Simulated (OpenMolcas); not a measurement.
# SiN2H6O (SMILES N[SiH](N)O): a chain of runs, part 4 of 4

OpenMolcas 26.06. The steps go on from the part before.

**6. The energy along one coordinate at MC-PDFT[tPBE](2,2)/ANO-RCC-VDZP (DKH2, RICD fitting) (run 5)**

File step5.input:

```
>>> COPY $CurrDir/step2.RasOrb $Project.RasOrb
>>> ForEach K in (1, 2, 3, 4, 5, 6, 7, 8, 9)

&GATEWAY
 Coord = $CurrDir/point$K.xyz
 Basis = ANO-RCC-VDZP
 Group = NoSym
 RICD

&SEWARD

&RASSCF
 FileOrb = $Project.RasOrb
 Spin = 1
 Nactel = 2 0 0
 Inactive = 20
 Ras2 = 2
 OrbListing = Nothing

&MCPDFT
 KSDFT = T:PBE
>>> EndDo
```

Command:

```console
$ export MOLCAS_MEM=1860
$ pymolcas step5.input > step5.log
```

The program printed:

```text
--- Start Module: gateway ---

                                              &GATEWAY

                       available to each process: 1.9 GB of memory, 1 thread

++    Symmetry information:
      ---------------------

                    Character Table for C1

                             E
                    a        1  x, y, xy, Rz, z, xz, Ry, yz, Rx, I
--

++    Basis set information:
      ----------------------

      Basis set label: N.ANO-RCC...3S2P1D.

      Electronic valence basis set:
      ------------------
      Associated Effective Charge   7.000000 au
      Associated Actual Charge      7.000000 au
      Nuclear Model: Point charge

      Shell  nPrim  nBasis  Cartesian Spherical Contaminant
         s      14       3        X
         p       9       2        X
         d       4       1                 X

      Basis set label: SI.ANO-RCC...4S3P1D.

      Electronic valence basis set:
      ------------------
      Associated Effective Charge  14.000000 au
      Associated Actual Charge     14.000000 au
      Nuclear Model: Point charge

      Shell  nPrim  nBasis  Cartesian Spherical Contaminant
         s      17       4        X
         p      12       3        X
         d       5       1                 X

      Basis set label: N.ANO-RCC...3S2P1D.

      Electronic valence basis set:
      ------------------
      Associated Effective Charge   7.000000 au
      Associated Actual Charge      7.000000 au
      Nuclear Model: Point charge

      Shell  nPrim  nBasis  Cartesian Spherical Contaminant
         s      14       3        X
         p       9       2        X
         d       4       1                 X

      Basis set label: O.ANO-RCC...3S2P1D.

      Electronic valence basis set:
      ------------------
      Associated Effective Charge   8.000000 au
      Associated Actual Charge      8.000000 au
      Nuclear Model: Point charge

      Shell  nPrim  nBasis  Cartesian Spherical Contaminant
         s      14       3        X
         p       9       2        X
         d       4       1                 X

      Basis set label: H.ANO-RCC...2S1P.

      Electronic valence basis set:
      ------------------
      Associated Effective Charge   1.000000 au
      Associated Actual Charge      1.000000 au
      Nuclear Model: Point charge

      Shell  nPrim  nBasis  Cartesian Spherical Contaminant
         s       8       2        X
         p       4       1        X
--

++    Molecular structure info:
      -------------------------

                    ************************************************
                    **** Cartesian Coordinates / bohr, angstrom ****
                    ************************************************

     Center  Label                x              y              z                     x              y              z
        1      N1              -1.436152       2.452479      -0.366962             -0.759979       1.297796      -0.194188
        2      SI2              0.959643       0.317466       0.058037              0.507821       0.167996       0.030712
        3      N3              -0.440455      -2.206263       1.494796             -0.233079      -1.167504       0.791012
[... 6 lines of this table left out ...]
       10      H10              1.202472      -0.444282      -4.106352              0.636321      -0.235104      -2.172988

                    ***************************************
                    *    InterNuclear Distances / bohr    *
                    ***************************************

               1 N1            2 SI2           3 N3            4 O4            5 H5            6 H6
    1 N1       0.000000
    2 SI2      3.237088        0.000000
    3 N3       5.114825        3.223935        0.000000
    4 O4       5.092331        3.114729        5.469844        0.000000
[... 5 lines of this table left out ...]
   10 H10      5.416327        4.240444        6.097266        1.811901        5.640281        7.216671

               7 H7            8 H8            9 H9           10 H10
    7 H7       0.000000
    8 H8       6.594314        0.000000
    9 H9       5.248402        3.152479        0.000000
   10 H10      6.271820        6.464542        7.218251        0.000000

                    *******************************************
                    *    InterNuclear Distances / angstrom    *
                    *******************************************

               1 N1            2 SI2           3 N3            4 O4            5 H5            6 H6
    1 N1       0.000000
    2 SI2      1.712993        0.000000
    3 N3       2.706649        1.706033        0.000000
    4 O4       2.694745        1.648244        2.894517        0.000000
[... 5 lines of this table left out ...]
   10 H10      2.866197        2.243946        3.226534        0.958817        2.984708        3.818898

               7 H7            8 H8            9 H9           10 H10
    7 H7       0.000000
    8 H8       3.489561        0.000000
    9 H9       2.777335        1.668220        0.000000
   10 H10      3.318904        3.420888        3.819734        0.000000

                    **************************************
                    *    Valence Bond Angles / degree    *
                    **************************************
                          Atom centers                 Phi
                      5 H5       1 N1       6 H6       111.28
                      8 H8       3 N3       9 H9       111.94
                      1 N1       5 H5       6 H6        36.43
                      1 N1       6 H6       5 H5        32.29
--

[... 143 lines left out ...]
      Convergence after 12 iterations
[... 12 lines left out ...]
      conf/sym  11     Coeff  Weight
[... 14 lines left out ...]
      RASSCF energy for state  1                   -477.10540126
[... 42 lines left out ...]
      Dipole Moment (debye):
[... 113 lines left out ...]
      Wave function energy weight                0.00
[... 278 lines left out ...]
      Nuclear repulsion energy =  186.61562567
[... 89 lines left out ...]
      printout of CI-coefficients larger than  0.05 for root  1
[... 9 lines left out ...]
      *                                                    Final results                                                     *
[... 19 lines left out ...]
::    RASSCF root number  1 Total energy:   -477.11746415
[... 86 lines left out ...]
      Spin density orbitals for root   1 are written to the SPDORB.1 file
[... 117 lines left out ...]
      Total MCPDFT energy for state   1                                  -478.34734005
[... 295 lines left out ...]
      Convergence after 12 iterations
[... 12 lines left out ...]
      conf/sym  11     Coeff  Weight
[... 14 lines left out ...]
      RASSCF energy for state  1                   -477.11147320
[... 42 lines left out ...]
      Dipole Moment (debye):
[... 112 lines left out ...]
      Wave function energy weight                0.00
[... 278 lines left out ...]
      Nuclear repulsion energy =  185.46080897
[... 89 lines left out ...]
      printout of CI-coefficients larger than  0.05 for root  1
[... 9 lines left out ...]
      *                                                    Final results                                                     *
[... 19 lines left out ...]
::    RASSCF root number  1 Total energy:   -477.08718507
[... 86 lines left out ...]
      Spin density orbitals for root   1 are written to the SPDORB.1 file
[... 117 lines left out ...]
      Total MCPDFT energy for state   1                                  -478.31637095
[... 295 lines left out ...]
      Convergence after 14 iterations
[... 12 lines left out ...]
      conf/sym  11     Coeff  Weight
[... 14 lines left out ...]
      RASSCF energy for state  1                   -477.04726573
[... 42 lines left out ...]
      Dipole Moment (debye):
[... 112 lines left out ...]
      Wave function energy weight                0.00
[... 277 lines left out ...]
      Nuclear repulsion energy =  184.02299927
[... 89 lines left out ...]
      printout of CI-coefficients larger than  0.05 for root  1
[... 9 lines left out ...]
      *                                                    Final results                                                     *
[... 19 lines left out ...]
::    RASSCF root number  1 Total energy:   -477.00329202
[... 86 lines left out ...]
      Spin density orbitals for root   1 are written to the SPDORB.1 file
[... 117 lines left out ...]
      Total MCPDFT energy for state   1                                  -478.22473470
[... 294 lines left out ...]
      Convergence after 16 iterations
[... 12 lines left out ...]
      conf/sym  11     Coeff  Weight
[... 14 lines left out ...]
      RASSCF energy for state  1                   -476.96892567
[... 42 lines left out ...]
      Dipole Moment (debye):
[... 112 lines left out ...]
      Wave function energy weight                0.00
[... 277 lines left out ...]
      Nuclear repulsion energy =  182.56821077
[... 89 lines left out ...]
      printout of CI-coefficients larger than  0.05 for root  1
[... 9 lines left out ...]
      *                                                    Final results                                                     *
[... 19 lines left out ...]
::    RASSCF root number  1 Total energy:   -476.95136748
[... 86 lines left out ...]
      Spin density orbitals for root   1 are written to the SPDORB.1 file
[... 117 lines left out ...]
      Total MCPDFT energy for state   1                                  -478.15401979
[... 294 lines left out ...]
      Convergence after 13 iterations
[... 12 lines left out ...]
      conf/sym  11     Coeff  Weight
[... 14 lines left out ...]
      RASSCF energy for state  1                   -476.94843764
[... 42 lines left out ...]
      Dipole Moment (debye):
[... 26 lines left out ...]
      Total       -0.5742   1.2834  -0.7743  -0.7979  -0.0010   0.2304  -0.1678   0.2239   0.2343   0.3432
--

      Natural Bond Order analysis for root number:  1

++    Natural Bond Order analysis
      ---------------------------
      Based on LoProp computed density
      -------------------------------------------------------------------------------------
      Atom A       Atom B       Bond Order
        SI2          H7             0.782
      -------------------------------------------------------------------------------------
      NBO located      1.564 electrons involved in    1 bonds.
      NBO located      0.999 non-bonded electrons on atom N1
      NBO located      0.949 non-bonded electrons on atom SI2
      NBO located      1.000 non-bonded electrons on atom SI2
      NBO located      0.997 non-bonded electrons on atom SI2
      NBO located      0.998 non-bonded electrons on atom SI2
      NBO located      0.998 non-bonded electrons on atom SI2
      NBO located      1.000 non-bonded electrons on atom N3
      NBO located      0.912 non-bonded electrons on atom N3
      NBO located      0.999 non-bonded electrons on atom O4
      NBO located      0.906 non-bonded electrons on atom O4
      The remaining   12.687 electrons are to be considered as diffuse
--

--

      Average orbitals are written to the RASORB file
      Natural orbitals for root   1 are written to the RASORB.1 file
      Spin density orbitals for root   1 are written to the SPDORB.1 file

--- Stop Module: rasscf /rc=_RC_ALL_IS_WELL_ ---
--- Module rasscf spent 5 seconds ---

--- Start Module: mcpdft ---

                                              &MCPDFT

                       available to each process: 1.9 GB of memory, 1 thread

 ###############################################################################
 ###    WARNING: Deprecation warning: KSDF should be replaced                ###
 ###    with FUNC keyword                                                    ###
 ###############################################################################

++    Wave function specifications:
      -----------------------------

      Number of closed shell electrons          40
      Number of electrons in active shells       2
      Max number of holes in RAS1 space          0
      Max nr of electrons in RAS3 space          0
      Number of inactive orbitals               20
      Number of active orbitals                  2
      Number of secondary orbitals              68
      Spin quantum number                      0.0
      State symmetry                             1
      Number of CSFs                             3
      Number of RASSCF root(s) available         1
--

++    Orbital specifications:
      -----------------------

      Symmetry species                           1
                                                 a
      Frozen orbitals                            0
      Inactive orbitals                         20
      Active orbitals                            2
      RAS1 orbitals                              0
      RAS2 orbitals                              2
      RAS3 orbitals                              0
      Secondary orbitals                        68
      Deleted orbitals                           0
      Number of basis functions                 90
--

++    MCPDFT specifications:
      ----------------------

      Cholesky decomposition                     On
      Type of calculation                        MC-PDFT
      On-Top Functional                          T:PBE
      Exchange scaling factor                    1.00
      Correlation scaling factor                 1.00
      Wave function energy weight                0.00
--

      Numerical integration parameters
      --------------------------------
      Radial quadrature type:                         MHL
      Size of radial grid:                            75
      Lebedev angular grid:                           29
      Angular grid pruned with the crowding factor:  3.00E+00
                                 and fading factor:  6.00E+00
      Screening threshold for integral computation:   1.00E-11
      Radial quadrature accuracy:                     1.00E-25
      Maximum batch size:                             128
      AO values are stored on disk

++    DFT functional specifications:
      ------------------------------
      Using Libxc version: 6.2.2
      Please cite the following reference:
      S. Lehtola, C. Steigemann, M. J.T. Oliveira, and M. A.L. Marques.,  SoftwareX 7, 1–5 (2018) doi:10.1016/j.softx.2017.11.002

      * Perdew, Burke & Ernzerhof
        - J. P. Perdew, K. Burke, and M. Ernzerhof.,  Phys. Rev. Lett. 77, 3865 (1996) doi:10.1103/PhysRevLett.77.3865
        - J. P. Perdew, K. Burke, and M. Ernzerhof.,  Phys. Rev. Lett. 78, 1396 (1997) doi:10.1103/PhysRevLett.78.1396
      * Perdew, Burke & Ernzerhof
        - J. P. Perdew, K. Burke, and M. Ernzerhof.,  Phys. Rev. Lett. 77, 3865 (1996) doi:10.1103/PhysRevLett.77.3865
        - J. P. Perdew, K. Burke, and M. Ernzerhof.,  Phys. Rev. Lett. 78, 1396 (1997) doi:10.1103/PhysRevLett.78.1396
--
   File JOBOLD not found -- use JOBIPH.
      The MO-coefficients are taken from the file:
      JOBIPH
 Reference MC-SCF energies taken from JOBIPH

++    MC-PDFT RESULTS, STATE 0001
      ---------------------------

      MCSCF reference energy                                             -476.94843764

      Integrated total density:                                                 42.000
      Integrated alpha density before functional transformation:                21.000
      Integrated  beta density before functional transformation:                21.000
      Integrated alpha density  after functional transformation:                21.977
      Integrated  beta density  after functional transformation:                20.023
      Integrated alpha tau     before functional transformation:                 0.000
      Integrated  beta tau     before functional transformation:                 0.000
      Integrated alpha tau      after functional transformation:                 0.000
      Integrated  beta tau      after functional transformation:                 0.000
      NOTE:
      Densities after transformation are intermediate quantities
      and should not be interpreted as real spin densities

      Exchange energy scaling factor                                          1.000000
      Correlation energy scaling factor                                       1.000000

      Integrated alpha exchange energy                                      -22.413273
      Integrated beta  exchange energy                                      -21.564815
      Integrated  correlation   energy                                       -1.417467

      Nuclear Repulsion energy                                            181.70963199
      CASSCF contribution energy                                         -432.75256606
      On-top energy                                                       -45.39555439

      Total MCPDFT energy for state   1                                  -478.14812045
--

::    MCPDFT root number  1 Total energy:   -478.14812045

--- Stop Module: mcpdft /rc=_RC_ALL_IS_WELL_ ---
--- Module mcpdft spent 2 seconds ---

>>> END FOREACH

.##################.
.# Happy landing! #.
.##################.

    Timing: Wall=106.68 User=94.56 System=10.51
```

Wall time 1.8 min (1 thread of AMD EPYC 7R43 (Zen 3), shared host); peak memory 0.079 GiB.

The scan, from its lowest point:

```
H5–N1 (Å)  energy (kJ/mol)
    0.906             31.8
    1.007              0.0
    1.108             15.9
    1.259             81.3
    1.460            192.0
    1.712            321.9
    2.014            436.2
    2.417            507.6
    3.021            523.1
```

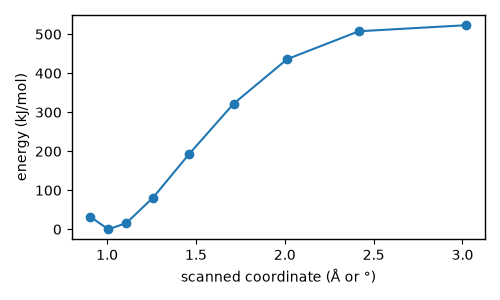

Energy along the scan.

**7. Results**

The summary covers parts 1 to 4.

| quantity | value |
| --- | --- |
| run 1, HF/ANO-RCC-MB: total energy | -476.66845 Eh |
| run 1, HF/ANO-RCC-MB: dipole moment | 2.02 D |
| run 1, HF/ANO-RCC-MB: HOMO energy | -11.44 eV |
| run 1, HF/ANO-RCC-MB: LUMO energy | 8.44 eV |
| run 1, HF/ANO-RCC-MB: HOMO–LUMO gap | 19.88 eV |
| run 2, CASSCF(2,2)/ANO-RCC-VDZP: total energy | -477.11746 Eh |
| run 2, CASSCF(2,2)/ANO-RCC-VDZP: dipole moment (CASSCF density) | 2.07 D |
| run 3, CASPT2(2,2)/ANO-RCC-VDZP: lowest energy of the scan | -477.75741 Eh |
| run 4, SC-NEVPT2(2,2)/ANO-RCC-VDZP: lowest energy of the scan | -477.75600 Eh |
| run 5, MC-PDFT[tPBE](2,2)/ANO-RCC-VDZP: lowest energy of the scan | -478.34734 Eh |

Mulliken charges (run 2, CASSCF(2,2)/ANO-RCC-VDZP) run from -0.53 on O4 to +1.24 on Si2.
